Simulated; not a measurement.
# Ta2O5: a Ta vacancy, part 2 of 3

What does a Ta vacancy do to the electrons of Ta2O5? The defect is relaxed in a supercell and its densities are compared with the perfect crystal's.

DFT PBE, scalar-relativistic, plane waves, PAW. The steps go on from the part before.

## (4) The neutral defect

input.yaml reads:

```yaml
crystal:
  lattice:
    - [2.022466, -3.862716, 6.528959]
    - [-5.66035, 3.862716, 6.528959]
    - [-7.682816, -7.725432, 1.0e-06]
  atoms:
    - { symbol: Ta, position: [0.0417595451, 0.7312323205, 0.8424820218] }
    - { symbol: Ta, position: [0.2986678688, 0.4770222546, 0.5904816397] }
    - { symbol: Ta, position: [0.806167416, 0.9848749285, 0.589477485] }
    - { symbol: Ta, position: [0.0599947642, 0.7297858784, 0.3409542674] }
    - { symbol: Ta, position: [0.5577024387, 0.232996949, 0.3371215393] }
    - { symbol: Ta, position: [0.8128809944, 0.9779630385, 0.0911450495] }
    - { symbol: Ta, position: [0.3123435679, 0.4838627885, 0.0835842952] }
    - { symbol: Ta, position: [0.2094074361, 0.0259718149, 0.9074978268] }
    - { symbol: Ta, position: [0.6800657176, 0.5045707973, 0.912025525] }
    - { symbol: Ta, position: [0.9245794967, 0.2585373326, 0.6680417583] }
    - { symbol: Ta, position: [0.4394285481, 0.7681508398, 0.6651686317] }
    - { symbol: Ta, position: [0.6909715719, 0.5167604413, 0.4149505361] }
    - { symbol: Ta, position: [0.1918937649, 0.0158843027, 0.4116054495] }
    - { symbol: Ta, position: [0.4395410526, 0.7680506984, 0.1626939174] }
    - { symbol: Ta, position: [0.9448892763, 0.2684875597, 0.1599864364] }
    - { symbol: O, position: [0.4564743221, 0.3569396138, 0.7166187365], spin: 1.13 }
    - { symbol: O, position: [0.9465149099, 0.8480896358, 0.7007612533] }
    - { symbol: O, position: [0.1898053403, 0.6046692601, 0.4618624624] }
    - { symbol: O, position: [0.694896835, 0.1033268038, 0.4533817271] }
    - { symbol: O, position: [0.9372877527, 0.856905239, 0.2085777818] }
    - { symbol: O, position: [0.432298796, 0.3664455344, 0.2186162463] }
    - { symbol: O, position: [0.6829888516, 0.1247408173, 0.951643145], spin: 1.28 }
    - { symbol: O, position: [0.1815222306, 0.6174616764, 0.9657565431] }
    - { symbol: O, position: [0.0670731736, 0.1393626861, 0.7863386063], spin: 0.09 }
    - { symbol: O, position: [0.5568652529, 0.6415331822, 0.7918842248] }
    - { symbol: O, position: [0.8263613122, 0.3895943564, 0.5333274709] }
    - { symbol: O, position: [0.3112690507, 0.8804925487, 0.5360762768] }
    - { symbol: O, position: [0.5642719658, 0.6452944021, 0.2918905816] }
    - { symbol: O, position: [0.0606681706, 0.1356969852, 0.2855351898] }
    - { symbol: O, position: [0.3045742612, 0.8937011506, 0.0428201119], spin: 0.07 }
    - { symbol: O, position: [0.8087049583, 0.3943660409, 0.0426110517] }
    - { symbol: O, position: [0.4840992948, 0.3966714619, 0.9575115642], spin: 0.08 }
    - { symbol: O, position: [0.9586211405, 0.8941256029, 0.9462995422], spin: 0.06 }
    - { symbol: O, position: [0.2290145121, 0.6232251141, 0.7111561731], spin: 0.09 }
    - { symbol: O, position: [0.7462933625, 0.135633078, 0.6966260247], spin: 0.07 }
    - { symbol: O, position: [0.9830289366, 0.8860679912, 0.4494348579] }
    - { symbol: O, position: [0.4877119763, 0.380829238, 0.4617836405], spin: 0.07 }
    - { symbol: O, position: [0.72409349, 0.1426870765, 0.1951762618], spin: 0.06 }
    - { symbol: O, position: [0.2325579428, 0.640819196, 0.2048808187] }
    - { symbol: O, position: [0.2662442082, 0.8628845394, 0.7971427029] }
    - { symbol: O, position: [0.8102232448, 0.3877774433, 0.7877613644] }
    - { symbol: O, position: [0.0246607185, 0.1064440983, 0.5425190976] }
    - { symbol: O, position: [0.5203421502, 0.6067939717, 0.5524487108] }
    - { symbol: O, position: [0.7669447111, 0.3619042159, 0.2976171635] }
    - { symbol: O, position: [0.2656837278, 0.8600663212, 0.2978131148] }
    - { symbol: O, position: [0.5139024218, 0.6181160029, 0.0512370562] }
    - { symbol: O, position: [0.0136782254, 0.1152894458, 0.0429129851] }
    - { symbol: O, position: [0.3837599704, 0.1264802199, 0.8748143863], spin: 0.32 }
    - { symbol: O, position: [0.8563208161, 0.6360390994, 0.8884949907] }
    - { symbol: O, position: [0.1416866782, 0.35431699, 0.6212462642], spin: 0.09 }
    - { symbol: O, position: [0.6177570572, 0.8784121193, 0.6285960357] }
    - { symbol: O, position: [0.8727076491, 0.6271199558, 0.3767384769] }
    - { symbol: O, position: [0.3763963388, 0.1230727542, 0.374427527] }
    - { symbol: O, position: [0.6163992315, 0.8863754068, 0.1219587958] }
    - { symbol: O, position: [0.1270489935, 0.3736289699, 0.1238983762] }
magnetization:
  spin_polarized: true
basis:
  ecutwfc: 420
  fft_grid_basis: typed
kpoints:
  mp_grid: { grid: [2, 1, 1] }
hamiltonian:
  xc: pbe
  pseudopotentials: { kind: paw }
scf:
  occupations: { method: gaussian, width: 0.05 }
output:
  forces: true
  stress: false
  eigenvalues: true
  bader: true
  write_density: true
  volumetric_format: npy
  populations: true
```

Started as:

```bash
> dft run input.yaml --threads 8 --pin off --max-ram 16384MiB --backend cpu --events-out ev --progress --plain --runs-dir out
```

The program printed:

```text
Warning: RAYON_NUM_THREADS=8 ignored (pool sized by the plan → 8); use --threads N
Engine: dft, aarch64-unknown-linux-gnu
Pseudopotentials: kind: paw
Pseudopotential: Ta, paw, valence charge 13, recommended cutoff 420 eV (normal), Ta.paw
Pseudopotential: O, paw, valence charge 6, recommended cutoff 420 eV (normal), O.paw
Functional definition: PBE
  parameter kappa = 0.804
  parameter beta = 0.06672455060314922
  exchange = pbe_x(kappa = kappa, mu = beta*pi^2/3)
  correlation = pbe_c(beta = beta)
Crystal: 55 atoms, lattice volume = 775.028 Å³
Basis set: ecut = 420 eV, 15167 PW (Γ), exchange–correlation on 108×128×150 points (8 copies of the dense FFT grid, shifted against one another)
Bands: 275, of which v1, the nominal top of the filled ones, is band 218 counted from 1 (217 counted from 0)
Symmetry: 1 space group operations
Space group: P1 (ITA 1), of the structure as read, at distance tolerance 9.2e-5 Å
Magnetic group: BNS 1.1 (UNI 1), of the structure as read, at distance tolerance 9.2e-5 Å
k-points: 2
Non-local potential: Ta, projectors of the file, l = 0: 3, l = 1: 2, l = 2: 2, l = 3: 1
Non-local potential: O, projectors of the file, l = 0: 2, l = 1: 2, l = 2: 1
PAW form: soft (Blöchl's): semilocal exchange-correlation on the pseudo side does not see the compensation charge
PAW one-centre angular grid: Ta, 590 points (default); XC on 64 Gauss nodes
PAW one-centre angular grid: O, 110 points (default); XC on 64 Gauss nodes
Initial density: superposition of atomic densities (chi_scale 0.1, normalization cell, long waves kept (reshape's long-wave potential 0.49 eV rms))
Starting moments: Σ|m| = 3.41 μB on 12 of 55 sites
Initial wavefunctions: pseudopotential atomic-orbital guess
Functional: x = pbe(κ = 0.804, μ = 0.2195149727645171), c = pbe(β = 0.06672455060314922)
SCF iter   1: F=—  HF=-171720.186831 eV  |F-HF|=—  |Δ(HF+E_count)|=         —  Δρ=4.77e-2 (↑4.05e-2 ↓4.77e-2)  dr2=7.83e1  dr2_m=1.24e0  M=3.755 μB ∫|m|=4.634 μB  β_m=0.30  ethr=3.10e-3  ⟨swp⟩=6.0  Hψ=4036  notcnv=0  defer=115
Mixer restart at iter 1: flushing history
preconditioner: auto → Resta (q_TF=auto, 2.478 Å⁻¹)  ε∞=5.2  [insulator: Δε(μ)=0.063 eV  Ē_g=11.555 eV  σ=0.050 eV  W_gap=0.53  n_scr=198 (ndim 8)  ℏωp=23.7 eV  f_vac=0.088  D(μ)=17.24/eV (n_scr^D=102)  ε∞_Penn≈5.2]
spin=Collinear: Resta preconditioning applied to the charge; magnetization (m = ρ↑ − ρ↓) channel mixes plain (no charge-response kernel on spin).
SCF iter   2: F=—  HF=-171712.456816 eV  |F-HF|=—  |Δ(HF+E_count)|=    7.73e0  Δρ=2.84e-2 (↑2.33e-2 ↓2.84e-2)  dr2=2.31e1  dr2_m=9.50e-1  M=3.331 μB ∫|m|=4.662 μB  β_m=0.44  ethr=3.10e-3  ⟨swp⟩=2.5  Hψ=1803  notcnv=0  defer=205
[... 1 line left out ...]
spin=Collinear: Kerker preconditioning applied to the charge; magnetization (m = ρ↑ − ρ↓) channel mixes plain (no charge-response kernel on spin).
[... 6 lines left out ...]
spin=Collinear: Resta preconditioning applied to the charge; magnetization (m = ρ↑ − ρ↓) channel mixes plain (no charge-response kernel on spin).
[... 11 lines left out ...]
SCF iter  19: F=—  HF=-171724.334763 eV  |F-HF|=—  |Δ(HF+E_count)|=   1.22e-8  Δρ=2.97e-6 (↑2.05e-6 ↓2.97e-6)  dr2=1.65e-7  dr2_m=1.80e-8  M=4.069 μB ∫|m|=4.599 μB  β_m=0.63  ethr=2.02e-10  ⟨swp⟩=2.0  Hψ=1626  notcnv=0  defer=202
SCF iter  20: F=—  HF=-171724.334763 eV  |F-HF|=—  |Δ(HF+E_count)|=   4.09e-8  Δρ=3.02e-6 (↑1.18e-6 ↓3.02e-6)  dr2=1.30e-7  dr2_m=1.21e-8  M=4.069 μB ∫|m|=4.599 μB  β_m=0.64  ethr=3.79e-11  ⟨swp⟩=2.0  Hψ=1651  notcnv=0  defer=202
SCF iter  21: F=-171724.334763 eV  HF=-171724.334763 eV  |F-HF|=7.77e-8  |Δ(HF+E_count)|=   5.85e-9  Δρ=2.58e-6 (↑1.02e-6 ↓2.58e-6)  dr2=9.75e-8  dr2_m=1.03e-8  M=4.069 μB ∫|m|=4.599 μB  ethr=2.30e-11  ⟨swp⟩=10.0  Hψ=4847  notcnv=0
SCF 1 converged in 21 iterations: F = -171724.334763 eV  dr2 = 9.75e-8
SCF converged after 21 iterations
Magnetization: 4.0689 μB (219.5344 up, 215.4656 down)
Absolute magnetization: 4.6007 μB (∫|ρ↑−ρ↓|, with the PAW one-centre terms)
Spin contamination: 0.0719 ħ² per cell (⟨S²⟩ above its minimum at these occupations)
Per-site moments (μB) at R_I (Å): [(-0.003359741266179259, 0.7598431656662833), (-0.02168202291241853, 0.7567301706879925), (-0.0019707752101218857, 0.7809014945660424), (-0.0014157410498399164, 0.7817506523370134), (-0.003572058783121089, 0.7844618594401157), (-0.01425816118791693, 0.765530003598791), (-0.002456765823721878, 0.7804652332893433), (-0.007593097926750026, 0.7405167108437676), (-0.0017269539320170365, 0.7759387943987294), (-0.004019393322525331, 0.7776385374108464), (-0.0016979083781834615, 0.7773044657121067), (-0.001968558134557343, 0.7868553828163792), (-0.0008478376339696288, 0.7858885347541027), (-0.0044241455076180275, 0.7919481608668743), (-0.0014226520857909717, 0.7740772874477874), (1.1254201376698063, 0.8509227770832131), (0.030685758582987735, 0.797625797807056), (-0.007684793635945664, 0.7885711652314841), (0.023279109864735217, 0.7974561657403388), (-0.008367016634198537, 0.765530003598791), (0.02914658591020467, 0.7914345574653721), (1.276643887679069, 0.8866065600242345), (0.027934480101649582, 0.7982652228814858), (0.09177407409442996, 0.7967064300375091), (0.01445876087518777, 0.7931043132541807), (0.01670637658173598, 0.7966502192405782), (0.016588730855725726, 0.796731678674463), (0.022329087986744805, 0.7990136215144106), (0.013814369471803513, 0.7975198085687888), (0.0745965293501722, 0.7980874599662211), (0.013119884425997343, 0.7928916080454306), (0.083370950736314, 0.7804652332893433), (0.06082666997555983, 0.7998307613987017), (0.09202847212133533, 0.8096566465560812), (0.06953127385348438, 0.7809014945660424), (-0.0002149830526826117, 0.8023006759919266), (0.07028073158939153, 0.8272195337674434), (0.05769247081914496, 0.817684797518007), (0.0034772121427668725, 0.8148342737934576), (0.009389489916226854, 0.8119203942706298), (0.0158970833168666, 0.7759387943987294), (0.009875757356851525, 0.793227491147764), (0.036811391435815015, 0.8179794496150434), (0.005767891952699459, 0.8246616257374241), (0.00889283324080544, 0.8164676368099014), (0.010229322016771647, 0.7919481608668743), (0.03703004008142942, 0.8185538943760844), (0.3211583822145042, 0.7405167108437676), (0.0029892625004854334, 0.7598431656662833), (0.08957599562850516, 0.7567301706879925), (0.0015088901769650187, 0.7773044657121067), (-0.0009038836631592525, 0.7817506523370134), (0.0005411213785012771, 0.7844618594401157), (0.048846141319397386, 0.7803449167038522), (0.0015232013784385022, 0.7740772874477874)]
Free energy (F): -171724.334763 eV
Harris-Foulkes:  -171724.334763 eV  (|F-HF|=7.77e-8)
Internal energy: -171724.326219 eV  (E = F + TS)
E sigma→0 (E₀):  -171724.330491 eV
Entropy (-TS):   -0.008545 eV (-0.155 meV/atom)
Fermi energy:    6.248857 eV
--- Per-component energies (eV) ---
  E_band       = -4357.566469
  E_kinetic    = 12424.551108
  E_local      = -34947.579837  (includes V_loc(G=0)·N_el)
  E_nonlocal   = 2142.859987
  E_hartree    = 12966.773331
  E_xc         = -6196.360625
  E_vxc        = -6781.552226  (∫ρ·V_xc dr)
  E_paw        = -132278.305888  (= ΣΔE_a)
  E_vpaw       = -3129.500254  (= ΣTr[D̂ρ^β])
  E_aug_tail   = 0.099201  (compensation charges beyond the density's cutoff)
  E_ewald      = -25836.363495
  E_smearing   = -0.008545  (= −TS)
  E_closure    = -0.000000  (closes the sum)
  Σ components = -171724.334763   (vs F -171724.334763, Δ=0.00e0)
--- Forces (eV/Å), atoms counted from 1 ---
  atom   1  Ta    -0.00186368    -0.01335165    -0.00630420
  atom   2  Ta    -0.00118282     0.01301166    -0.00734362
  atom   3  Ta     0.00629550    -0.01156917    -0.00478940
  atom   4  Ta     0.00057797     0.00368702     0.00037260
  atom   5  Ta     0.02534448    -0.00729526    -0.00215888
  atom   6  Ta    -0.00628225    -0.00708513     0.00789507
  atom   7  Ta     0.01167553    -0.01191149     0.00078755
  atom   8  Ta     0.00569114     0.01192663    -0.00246394
  atom   9  Ta    -0.00477808     0.00488450     0.00559613
  atom  10  Ta    -0.00461481     0.01788406    -0.00385569
  atom  11  Ta     0.00163831     0.00081886     0.01252783
  atom  12  Ta    -0.00526290     0.00438992     0.00490238
  atom  13  Ta     0.00063037     0.00487233    -0.00044998
  atom  14  Ta     0.00144316     0.01059268     0.00200737
  atom  15  Ta     0.00282392     0.00949865    -0.00226778
  atom  16  O     -0.00126951    -0.00599273     0.00166397
  atom  17  O      0.00089310     0.00631261     0.00112287
  atom  18  O      0.00005752    -0.01242745    -0.00012471
  atom  19  O     -0.00509709     0.00967159     0.00020170
  atom  20  O     -0.00200074     0.00685508    -0.00048513
  atom  21  O     -0.00511997     0.00647315     0.00055207
  atom  22  O     -0.00091266     0.00184903     0.00036886
  atom  23  O      0.00045098     0.00922535    -0.00017719
  atom  24  O     -0.00285518    -0.01481529     0.00459240
  atom  25  O     -0.00060552    -0.00492750    -0.00324968
  atom  26  O      0.00066179    -0.00641637    -0.00092023
  atom  27  O     -0.00210205    -0.00285497    -0.00020203
  atom  28  O     -0.00030933    -0.00787526    -0.00226114
  atom  29  O      0.00165937    -0.00513715    -0.00046500
  atom  30  O     -0.00255280    -0.00417034    -0.00363412
  atom  31  O      0.00250784    -0.00598658    -0.00045263
  atom  32  O     -0.00090568    -0.00037218     0.00000034
  atom  33  O     -0.00668554     0.00231138     0.00331780
  atom  34  O      0.00686676    -0.00136458    -0.00136712
  atom  35  O     -0.00308542    -0.00095686     0.00069469
  atom  36  O     -0.00159156     0.00239796     0.00002089
  atom  37  O     -0.01846970    -0.00266110     0.00064263
  atom  38  O     -0.00225344     0.00034350    -0.00431475
  atom  39  O     -0.00825170     0.00153180    -0.00089545
  atom  40  O     -0.00273083    -0.00173136    -0.00057740
  atom  41  O      0.00098494    -0.00033135    -0.00660518
  atom  42  O      0.00707248    -0.00125313    -0.00064262
  atom  43  O      0.00734910     0.00062367     0.00187940
  atom  44  O      0.00170344     0.00056022    -0.00105511
  atom  45  O     -0.00095527    -0.00231554    -0.00113366
  atom  46  O      0.00425791     0.00164203     0.00012027
  atom  47  O      0.00436796     0.00172925    -0.00095603
  atom  48  O     -0.00173538    -0.00153391     0.00120756
  atom  49  O      0.00051059     0.00107970    -0.00067555
  atom  50  O     -0.00109369    -0.00094913     0.01153462
  atom  51  O      0.00217397    -0.00005904    -0.00347135
  atom  52  O     -0.00421731    -0.00115095     0.00001962
  atom  53  O      0.00090493     0.00052805    -0.00228281
  atom  54  O      0.00254337     0.00119135     0.00314424
  atom  55  O     -0.00230846     0.00056163     0.00022379
  max |Σ_I F_I| component: 1.86e-4 eV/Å
--- Band table (eV) ---
[... 4 lines left out ...]
--- Löwdin populations: 55 sites ---
  site symbol       q [e]    m [muB]
     0     Ta     11.2448    -0.0136
     1     Ta     11.2566    -0.0826
     2     Ta     11.2337    -0.0081
     3     Ta     11.2213    -0.0038
     4     Ta     11.2319    -0.0126
     5     Ta     11.2453    -0.0563
     6     Ta     11.2359    -0.0100
     7     Ta     11.2904    -0.0417
     8     Ta     11.2146    -0.0079
     9     Ta     11.2178    -0.0167
    10     Ta     11.2299    -0.0066
    11     Ta     11.2252    -0.0073
    12     Ta     11.2207    -0.0030
    13     Ta     11.2212    -0.0146
    14     Ta     11.2319    -0.0053
    15      O      6.2405     1.3032
    16      O      6.6478     0.0362
    17      O      6.6442    -0.0126
    18      O      6.6543     0.0272
    19      O      6.6339    -0.0130
    20      O      6.6503     0.0344
    21      O      6.1944     1.4476
    22      O      6.6463     0.0331
    23      O      6.6142     0.1101
    24      O      6.6323     0.0174
    25      O      6.6442     0.0190
    26      O      6.6497     0.0194
    27      O      6.6554     0.0263
    28      O      6.6544     0.0161
    29      O      6.6327     0.0899
    30      O      6.6385     0.0156
    31      O      6.5581     0.0930
    32      O      6.6545     0.0681
    33      O      6.6746     0.1053
    34      O      6.5590     0.0766
    35      O      6.6863    -0.0003
    36      O      6.6728     0.0778
    37      O      6.6749     0.0636
    38      O      6.6950     0.0034
    39      O      6.6705     0.0109
    40      O      6.5676     0.0181
    41      O      6.6679     0.0113
    42      O      6.6752     0.0401
    43      O      6.6759     0.0065
    44      O      6.6723     0.0101
    45      O      6.6650     0.0117
    46      O      6.6799     0.0403
    47      O      6.4385     0.3890
    48      O      6.6081     0.0033
    49      O      6.5851     0.1108
    50      O      6.6021     0.0019
    51      O      6.6071    -0.0010
    52      O      6.6113     0.0007
    53      O      6.6035     0.0584
    54      O      6.6032     0.0019
  spilling = 0.004454 (of n_electrons = 435.000000)
--- Bader charges: 55 sites ---
  site symbol  charge [e]  shift [e]    m [muB]
     0     Ta      2.9327     0.0070    -0.0082
     1     Ta      2.8961     0.0070    -0.0524
     2     Ta      2.9350     0.0068    -0.0043
     3     Ta      2.9657     0.0070    -0.0032
     4     Ta      2.9542     0.0068    -0.0079
     5     Ta      2.9203     0.0069    -0.0339
     6     Ta      2.9376     0.0068    -0.0055
     7     Ta      2.8478     0.0078    -0.0213
     8     Ta      2.9916     0.0072    -0.0039
     9     Ta      2.9871     0.0072    -0.0090
    10     Ta      2.9499     0.0069    -0.0039
    11     Ta      2.9591     0.0067    -0.0042
    12     Ta      2.9653     0.0071    -0.0018
    13     Ta      2.9644     0.0070    -0.0092
    14     Ta      2.9478     0.0069    -0.0031
    15      O     -0.4277     0.0006     1.2757
    16      O     -1.1333     0.0029     0.0343
    17      O     -1.1478     0.0035    -0.0095
    18      O     -1.1394     0.0029     0.0257
    19      O     -1.1359     0.0035    -0.0097
    20      O     -1.1342     0.0029     0.0323
    21      O     -0.3498     0.0001     1.4204
    22      O     -1.1330     0.0029     0.0312
    23      O     -1.0940     0.0029     0.1031
    24      O     -1.1185     0.0030     0.0163
    25      O     -1.1283     0.0029     0.0188
    26      O     -1.1316     0.0028     0.0186
    27      O     -1.1362     0.0027     0.0250
    28      O     -1.1384     0.0029     0.0155
    29      O     -1.1134     0.0029     0.0836
    30      O     -1.1253     0.0030     0.0149
    31      O     -1.0399     0.0032     0.0918
    32      O     -1.1793     0.0025     0.0651
    33      O     -1.1899     0.0013     0.0982
    34      O     -1.0488     0.0033     0.0762
    35      O     -1.2200     0.0018    -0.0005
    36      O     -1.2038     0.0016     0.0732
    37      O     -1.2070     0.0017     0.0605
    38      O     -1.2268     0.0017     0.0033
    39      O     -1.1965     0.0017     0.0090
    40      O     -1.0982     0.0041     0.0169
    41      O     -1.2025     0.0019     0.0104
    42      O     -1.1976     0.0016     0.0388
    43      O     -1.2102     0.0016     0.0058
    44      O     -1.2132     0.0020     0.0092
    45      O     -1.2014     0.0020     0.0108
    46      O     -1.2035     0.0015     0.0385
    47      O     -0.7963     0.0037     0.3797
    48      O     -1.1241     0.0035     0.0031
    49      O     -1.0914     0.0034     0.1004
    50      O     -1.1408     0.0037     0.0014
    51      O     -1.1489     0.0038    -0.0012
    52      O     -1.1502     0.0038     0.0003
    53      O     -1.1338     0.0035     0.0521
    54      O     -1.1437     0.0038     0.0014
  estimated error of the sums over rays = 3.2e-4 e
```

Run time: 2 min. Hardware: 8 threads of Arm Neoverse V1, shared host; peak memory 3.4 GiB.

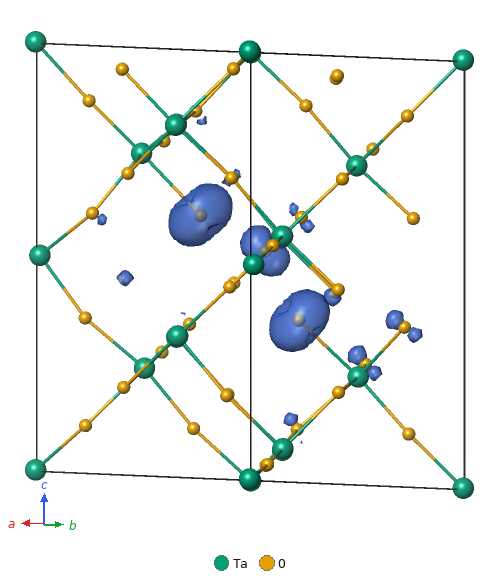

Spin density (up less down): blue surfaces at +0.15 (nothing reaches −0.15) e/Å³, in the supercell (defect at the centre) seen along [110].

*What does the spin density show?*

The supercell carries 4.1 μB. The unpaired spin is localised: about 80 % lies on the atoms within 3.2 Å of the site, which are 15 % of all atoms; mostly on two O atoms 1.8 Å from the site (65 % together) and one O atom 1.8 Å from the site (10 %).

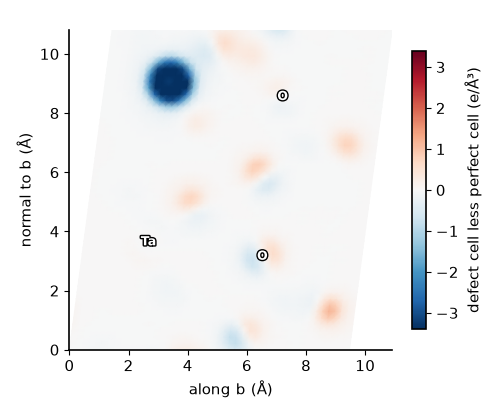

Density of the defect cell less that of the perfect one in a lattice plane of the grid's cell (edges 9.47 and 10.90 Å, at 0.557 of the third edge), which holds Ta and O; moved atoms show as pairs of gain and loss.

(Continued in part 3 of 3.)
